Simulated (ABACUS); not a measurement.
## Band-structure run, with input and output: W

System: W (Im-3m, 1 atom in the cell).
Method: Kohn-Sham DFT of a periodic cell, rPW86PBE, SG15 ONCV 1.2 PBE, no spin polarisation (ABACUS 3.10.1).

The structure derives from an entry of the Crystallography Open Database. It belongs to a series of runs on one base structure; here: bands on the converged density.

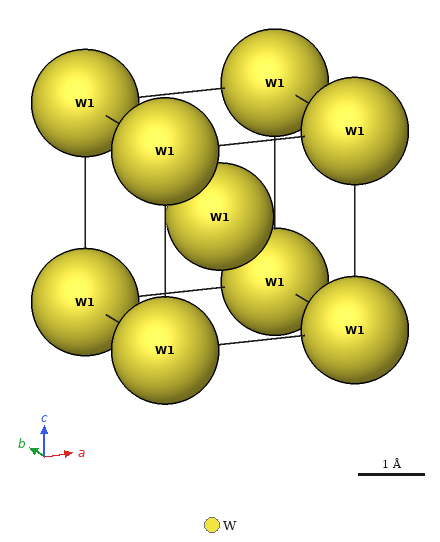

Figure 1. The structure (spheres-only view of the cell 2 times as large as that of the calculation, set on its symmetry axes, seen slightly off an axis; atoms are numbered from 1 in the order of the input).

The input
```
INPUT_PARAMETERS
suffix              W
calculation         nscf
basis_type          pw
pseudo_dir          ./
symmetry            -1
dft_functional      GGA_X_RPW86+GGA_C_PBE
ecutwfc             74.0
pseudo_rcut         7
nspin               1
nbands              24
ks_solver           dav
smearing_method     fd
smearing_sigma      0.00367493
scf_thr             1e-08
scf_nmax            100
mixing_type         broyden
mixing_beta         0.7
init_chg            file
pw_diag_thr         1e-07
out_band            1
kpar                4
```

File STRU
```
ATOMIC_SPECIES
W 183.8400 W_ONCV_PBE-1.2.upf

LATTICE_CONSTANT
1.8897261246

LATTICE_VECTORS
-1.5823450000 1.5823450000 1.5823450000
1.5823450000 -1.5823450000 1.5823450000
1.5823450000 1.5823450000 -1.5823450000

ATOMIC_POSITIONS
Cartesian

W
0.0
1
0.0000000000 0.0000000000 0.0000000000 1 1 1
```

File KPT
```
K_POINTS
8
Line
0.00000000 0.00000000 0.00000000 10 // G
0.50000000 -0.50000000 0.50000000 10 // H
0.00000000 0.00000000 0.50000000 10 // N
0.00000000 0.00000000 0.00000000 10 // G
0.25000000 0.25000000 0.25000000 10 // P
0.50000000 -0.50000000 0.50000000 1 // H
0.25000000 0.25000000 0.25000000 10 // P
0.00000000 0.00000000 0.50000000 1 // N
```

Machine: 4 threads of Intel Xeon @ 3.00GHz (Skylake/Cascade Lake), 12 GiB of memory available, shared host.

Command:
```bash
OMP_NUM_THREADS=1 mpirun -np 4 abacus > log
```

Log
```
ABACUS v3.10.1

               Atomic-orbital Based Ab-initio Computation at UStc

 ------------------------------------------------------------------------------------

 READING GENERAL INFORMATION
                           global_out_dir = OUT.W/
                           global_in_card = INPUT
                               pseudo_dir = ./
                              orbital_dir =
                                    DSIZE = 4
                                    GSIZE = 1

 READING UNITCELL INFORMATION
                                    ntype = 1
                  lattice constant (Bohr) = 1.88973
              lattice constant (Angstrom) = 1

 READING ATOM TYPE 1
                               atom label = W
                      L=0, number of zeta = 1
                      L=1, number of zeta = 1
                      L=2, number of zeta = 1
             number of atom for this type = 1

                        TOTAL ATOM NUMBER = 1
CARTESIAN COORDINATES ( UNIT =       1.889726124600 Bohr ).
    atom                   x                   y                   z     mag                  vx                  vy                  vz
tauc_W1            0.0000000000        0.0000000000        0.0000000000  0.0000        0.0000000000        0.0000000000        0.0000000000

                          Volume (Bohr^3) = 106.945
                             Volume (A^3) = 15.8476

 Lattice vectors: (Cartesian coordinate: in unit of a_0)
             -1.58234            +1.58234            +1.58234
             +1.58234            -1.58234            +1.58234
             +1.58234            +1.58234            -1.58234
 Reciprocal vectors: (Cartesian coordinate: in unit of 2 pi/a_0)
                   +0           +0.315987           +0.315987
            +0.315987                  +0           +0.315987
            +0.315987           +0.315987                  +0
 The esolver type has been set to : ksdft_pw

                PAO radial cut off (Bohr) = 7

 Read in pseudopotential file is W_ONCV_PBE-1.2.upf
                     pseudopotential type = NC
          exchange-correlation functional = PBE
                 nonlocal core correction = 0
                        valence electrons = 28
                                     lmax = 3
                           number of zeta = 0
                     number of projectors = 8
                           L of projector = 0
                           L of projector = 0
                           L of projector = 1
                           L of projector = 1
                           L of projector = 2
                           L of projector = 2
                           L of projector = 3
                           L of projector = 3
 XC functional updated to : GGA_X_RPW86+GGA_C_PBE
          exchange-correlation functional = GGA_X_RPW86+GGA_C_PBE
     initial pseudo atomic orbital number = 0

 SETUP THE ELECTRONS NUMBER
             electron number of element W = 28
       total electron number of element W = 28
            AUTOSET number of electrons:  = 28
                           occupied bands = 14
                                   NBANDS = 24
                                   NLOCAL = 9

%%%%%%%%%%%%%%%%%%%%%%%%%%%%%%%%%%%%%%%%%%%%%%%%%%%%%%%%%%%%%%%%%%%%%%%%%%%%%%%%%%%%%%%%%%%%%%%%%%%%%%%%%%
 Warning: the number of valence electrons in pseudopotential > 6 for W: [Xe] 4f14 5d4 6s2
 Pseudopotentials with additional electrons can yield (more) accurate outcomes, but may be less efficient.
 If you're confident that your chosen pseudopotential is appropriate, you can safely ignore this warning.
%%%%%%%%%%%%%%%%%%%%%%%%%%%%%%%%%%%%%%%%%%%%%%%%%%%%%%%%%%%%%%%%%%%%%%%%%%%%%%%%%%%%%%%%%%%%%%%%%%%%%%%%%%

 SETUP THE PLANE WAVE BASIS
 energy cutoff for charge/potential (unit:Ry) = 296
            fft grid for charge/potential = [ 30, 30, 30 ]
                        fft grid division = [ 1, 1, 1 ]
        big fft grid for charge/potential = [ 30, 30, 30 ]
                                     nbxx = 27000
                                     nrxx = 27000

 SETUP PLANE WAVES FOR CHARGE/POTENTIAL
                    number of plane waves = 9213
                         number of sticks = 603

 PARALLEL PW FOR CHARGE/POTENTIAL
     PROC   COLUMNS(POT)             PW
        1            603           9213
 --------------- sum -------------------
        1            603           9213
                            number of |g| = 125
                                  max |g| = 26.7592
                                  min |g| = 0

----------- Double Check Mixing Parameters Begin ------------
mixing_type: broyden
mixing_beta: 0.7
mixing_gg0: 1
mixing_gg0_min: 0.1
mixing_ndim: 8
----------- Double Check Mixing Parameters End ------------

 SETUP K-POINTS
                                    nspin = 1
                                   nkstot = 62
K-POINTS DIRECT COORDINATES
 KPOINTS    DIRECT_X    DIRECT_Y    DIRECT_Z  WEIGHT
       1  0.00000000  0.00000000  0.00000000  1.0000
       2  0.05000000 -0.05000000  0.05000000  1.0000
       3  0.10000000 -0.10000000  0.10000000  1.0000
       4  0.15000000 -0.15000000  0.15000000  1.0000
       5  0.20000000 -0.20000000  0.20000000  1.0000
       6  0.25000000 -0.25000000  0.25000000  1.0000
       7  0.30000000 -0.30000000  0.30000000  1.0000
       8  0.35000000 -0.35000000  0.35000000  1.0000
       9  0.40000000 -0.40000000  0.40000000  1.0000
      10  0.45000000 -0.45000000  0.45000000  1.0000
      11  0.50000000 -0.50000000  0.50000000  1.0000
      12  0.45000000 -0.45000000  0.50000000  1.0000
      13  0.40000000 -0.40000000  0.50000000  1.0000
      14  0.35000000 -0.35000000  0.50000000  1.0000
      15  0.30000000 -0.30000000  0.50000000  1.0000
      16  0.25000000 -0.25000000  0.50000000  1.0000
      17  0.20000000 -0.20000000  0.50000000  1.0000
      18  0.15000000 -0.15000000  0.50000000  1.0000
      19  0.10000000 -0.10000000  0.50000000  1.0000
      20  0.05000000 -0.05000000  0.50000000  1.0000
      21  0.00000000  0.00000000  0.50000000  1.0000
      22  0.00000000  0.00000000  0.45000000  1.0000
      23  0.00000000  0.00000000  0.40000000  1.0000
      24  0.00000000  0.00000000  0.35000000  1.0000
      25  0.00000000  0.00000000  0.30000000  1.0000
      26  0.00000000  0.00000000  0.25000000  1.0000
      27  0.00000000  0.00000000  0.20000000  1.0000
      28  0.00000000  0.00000000  0.15000000  1.0000
      29  0.00000000  0.00000000  0.10000000  1.0000
      30  0.00000000  0.00000000  0.05000000  1.0000
[... 32 further k points ...]

           k-point number in this process = 16
       minimum distributed K point number = 15

[... K-POINTS CARTESIAN COORDINATES: 16 rows ...]

[... K-POINTS DIRECT COORDINATES: 16 rows ...]

 SETUP PLANE WAVES FOR WAVE FUNCTIONS
     energy cutoff for wavefunc (unit:Ry) = 74
              fft grid for wave functions = [ 30, 30, 30 ]
                    number of plane waves = 1601
                         number of sticks = 181

 PARALLEL PW FOR WAVE FUNCTIONS
     PROC   COLUMNS(POT)             PW
        1            181           1601
 --------------- sum -------------------
        1            181           1601

 SETUP NONLOCAL PSEUDOPOTENTIALS IN PLANE WAVE BASIS
 W non-local projectors:
 projector 1 L=0
 projector 2 L=0
 projector 3 L=1
 projector 4 L=1
 projector 5 L=2
 projector 6 L=2
 projector 7 L=3
 projector 8 L=3
      TOTAL NUMBER OF NONLOCAL PROJECTORS = 32

 Init Non-Local PseudoPotential table :
 Init Non-Local-Pseudopotential done.

                                     npwx = 1168

 -------------------------------------------
 NONSELF-CONSISTENT
 -------------------------------------------
                                 init_chg = file
 try to read charge from file
 Read in the charge density: OUT.W//W-CHARGE-DENSITY.restart

 PW ALGORITHM --------------- ION=   1  ELEC=   1--------------------------------
 k(1/62) Iter steps (avg)=11 threshold=1e-07
 k(2/62) Iter steps (avg)=13 threshold=1e-07
 k(3/62) Iter steps (avg)=11 threshold=1e-07
 k(4/62) Iter steps (avg)=11 threshold=1e-07
 k(5/62) Iter steps (avg)=12 threshold=1e-07
 k(6/62) Iter steps (avg)=14 threshold=1e-07
 k(7/62) Iter steps (avg)=11 threshold=1e-07
 k(8/62) Iter steps (avg)=12 threshold=1e-07
 k(9/62) Iter steps (avg)=12 threshold=1e-07
 k(10/62) Iter steps (avg)=14 threshold=1e-07
 k(11/62) Iter steps (avg)=12 threshold=1e-07
 k(12/62) Iter steps (avg)=17 threshold=1e-07
 k(13/62) Iter steps (avg)=14 threshold=1e-07
 k(14/62) Iter steps (avg)=13 threshold=1e-07
 k(15/62) Iter steps (avg)=12 threshold=1e-07
 k(16/62) Iter steps (avg)=12 threshold=1e-07
[... levels at 16 k points of this process ...]

 Density error is 0.00000000000
                          Error Threshold = 1.00000000000e-07
----------------------------------------------------------
     Energy           Rydberg                 eV
----------------------------------------------------------
 E_KohnSham     -544.3205739071      -7405.8613437661
 E_KS(sigma->0) -544.3203883633      -7405.8588193131
 E_Harris       -544.3205739071      -7405.8613437661
 E_band         14.5420265941        197.8544221471
 E_one_elec     -118.9976560162      -1619.0461704641
 E_Hartree      94.6963487549        1288.4099228616
 E_xc           -42.9337040150       -584.1430108489
 E_Ewald        -477.0851915432      -6491.0770364088
 E_entropy(-TS) -0.0003710876        -0.0050489058
 E_descf        0.0000000000         0.0000000000
 E_exx          0.0000000000         0.0000000000
 E_Fermi        2.6317377144         35.8066285574
----------------------------------------------------------

 charge density convergence is achieved
 final etot is -7405.8613438 eV
 EFERMI = 35.806628557 eV

 STATE ENERGY(eV) AND OCCUPATIONS    NSPIN == 1
 1/16 kpoint (Cartesian) = 0.0000 0.0000 0.0000 (1157 pws)
       1       -38.6209      0.0322581
       2       -2.33591      0.0322581
       3       -2.33591      0.0322581
       4       -2.33591      0.0322581
       5        7.13117      0.0322581
       6        7.13117      0.0322581
       7        7.13117      0.0322581
       8        7.13511      0.0322581
       9        7.13511      0.0322581
      10        7.13511      0.0322581
      11        7.23294      0.0322581
      12        25.9668      0.0322581
      13        34.2544      0.0322581
      14        34.2544      0.0322581
      15        34.2544      0.0322581
      16        37.6195    5.78950e-18
      17        37.6195    5.78950e-18
      18        50.0621        0.00000
      19        50.0621        0.00000
      20        50.0621        0.00000
      21        62.2565        0.00000
      22        62.2565        0.00000
      23        64.9998        0.00000
      24        64.9998        0.00000

 2/16 kpoint (Cartesian) = 0.0000 0.031599 0.0000 (1153 pws)
       1       -38.6143      0.0322581
       2       -2.38226      0.0322581
       3       -2.35697      0.0322581
       4       -2.35697      0.0322581
       5        7.12964      0.0322581
       6        7.13056      0.0322581
       7        7.13056      0.0322581
       8        7.13611      0.0322581
       9        7.13663      0.0322581
      10        7.13663      0.0322581
      11        7.23064      0.0322581
      12        26.2090      0.0322581
      13        34.2314      0.0322581
      14        34.2314      0.0322581
      15        34.3655      0.0322581
      16        37.2557    8.35384e-15
      17        37.7466    4.54995e-19
      18        50.4560        0.00000
      19        50.4671        0.00000
      20        50.4671        0.00000
      21        59.5116        0.00000
      22        62.5926        0.00000
      23        64.7860        0.00000
      24        64.7860        0.00000

 3/16 kpoint (Cartesian) = 0.0000 0.063197 0.0000 (1140 pws)
       1       -38.5956      0.0322581
       2       -2.50871      0.0322581
       3       -2.41838      0.0322581
       4       -2.41838      0.0322581
       5        7.12542      0.0322581
       6        7.12872      0.0322581
       7        7.12872      0.0322581
       8        7.13907      0.0322581
       9        7.14100      0.0322581
      10        7.14100      0.0322581
      11        7.22400      0.0322581
      12        26.9037      0.0322581
      13        34.2018      0.0322581
      14        34.2018      0.0322581
      15        34.6954      0.0322581
      16        36.3196    1.12995e-06
      17        38.0946    4.31878e-22
      18        51.4600        0.00000
      19        51.6228        0.00000
      20        51.6228        0.00000
      21        55.8388        0.00000
      22        63.6175        0.00000
      23        63.9666        0.00000
      24        63.9666        0.00000

 4/16 kpoint (Cartesian) = 0.0000 0.094796 0.0000 (1152 pws)
       1       -38.5671      0.0322581
       2       -2.68296      0.0322581
       3       -2.51486      0.0322581
       4       -2.51486      0.0322581
       5        7.11947      0.0322581
       6        7.12584      0.0322581
       7        7.12584      0.0322581
       8        7.14383      0.0322581
       9        7.14752      0.0322581
      10        7.14752      0.0322581
      11        7.21384      0.0322581
      12        27.9561      0.0322581
      13        34.2561      0.0322581
      14        34.2561      0.0322581
      15        35.1018      0.0322580
      16        35.2326      0.0322577
      17        38.5443    5.36190e-26
      18        52.6927        0.00000
      19        52.7371        0.00000
      20        53.3462        0.00000
      21        53.3462        0.00000
      22        62.3338        0.00000
      23        62.3338        0.00000
      24        65.3583        0.00000

 5/16 kpoint (Cartesian) = 0.0000 0.12639 0.0000 (1156 pws)
       1       -38.5323      0.0322581
       2       -2.86564      0.0322581
       3       -2.63779      0.0322581
       4       -2.63779      0.0322581
       5        7.11314      0.0322581
       6        7.12220      0.0322581
       7        7.12220      0.0322581
       8        7.15012      0.0322581
       9        7.15525      0.0322581
      10        7.15525      0.0322581
      11        7.20132      0.0322581
      12        29.1995      0.0322581
      13        33.8277      0.0322581
      14        34.4883      0.0322581
      15        34.4883      0.0322581
      16        35.9560     0.00154703
      17        38.8684    8.21520e-29
      18        50.5969        0.00000
      19        54.0383        0.00000
      20        55.1096        0.00000
      21        55.1096        0.00000
      22        60.4818        0.00000
      23        60.4818        0.00000
      24        67.8021        0.00000

 6/16 kpoint (Cartesian) = 0.0000 0.15799 0.0000 (1136 pws)
       1       -38.4952      0.0322581
       2       -3.02314      0.0322581
       3       -2.77565      0.0322581
       4       -2.77565      0.0322581
       5        7.10775      0.0322581
       6        7.11815      0.0322581
       7        7.11815      0.0322581
       8        7.15749      0.0322581
       9        7.16315      0.0322581
      10        7.16315      0.0322581
      11        7.18783      0.0322581
      12        30.3540      0.0322581
      13        32.6318      0.0322581
      14        34.9682      0.0322581
      15        34.9682      0.0322581
      16        36.8320    4.00602e-11
      17        38.9125    3.39691e-29
      18        49.9680        0.00000
      19        54.9251        0.00000
      20        54.9251        0.00000
      21        55.2480        0.00000
      22        60.6907        0.00000
      23        60.6907        0.00000
      24        66.3359        0.00000

[... levels at 10 further k points ...]

 --------------------------------------------
 !FINAL_ETOT_IS -7405.861343766061 eV
 --------------------------------------------

 Output bands in file: OUT.W/BANDS_1.dat
```

Standard output
```
ABACUS v3.10.1

               Atomic-orbital Based Ab-initio Computation at UStc

 dft_functional readin is: GGA_X_RPW86+GGA_C_PBE
 dft_functional in pseudopot file is: PBE
 Please make sure this is what you need

%%%%%%%%%%%%%%%%%%%%%%%%%%%%%%%%%%%%%%%%%%%%%%%%%%%%%%%%%%%%%%%%%%%%%%%%%%%%%%%%%%%%%%%%%%%%%%%%%%%%%%%%%
 Warning: the number of valence electrons in pseudopotential > 6 for W: [Xe] 4f14 5d4 6s2
 Pseudopotentials with additional electrons can yield (more) accurate outcomes, but may be less efficient.
 If you're confident that your chosen pseudopotential is appropriate, you can safely ignore this warning.
%%%%%%%%%%%%%%%%%%%%%%%%%%%%%%%%%%%%%%%%%%%%%%%%%%%%%%%%%%%%%%%%%%%%%%%%%%%%%%%%%%%%%%%%%%%%%%%%%%%%%%%%%

 UNIFORM GRID DIM        : 30 * 30 * 30
 UNIFORM GRID DIM(BIG)   : 30 * 30 * 30
func,idGGA_X_RPW86 144
func,idGGA_C_PBE 130
 ---------------------------------------------------------
 ---------------------------------------------------------
 SPIN    KPOINTS         PROCESSORS  THREADS
 1       62              4           4
 ---------------------------------------------------------
 Use plane wave basis
 ---------------------------------------------------------
 ELEMENT NATOM       XC
 W       1
 ---------------------------------------------------------
 Initial plane wave basis and FFT box
 ---------------------------------------------------------
 -------------------------------------------
 NONSELF-CONSISTENT :
 -------------------------------------------
 START CHARGE      : file
 ITER       ETOT/eV          EDIFF/eV         DRHO     TIME/s
 DA1     -7.40586134e+03   0.00000000e+00   0.0000e+00   4.63
```

Summary

| quantity | value |
| --- | --- |
| outcome | converged |
| space group (tolerance 0.01 Å) | Im-3m (229) |
| electrons treated | 28 |
| Fermi energy of the self-consistent step | 35.613 eV |
| wall time | 5 s (CPU time 20 s) |
| peak memory | 0.36 GiB |

Remarks

Spin–orbit coupling is left out, which matters for W.
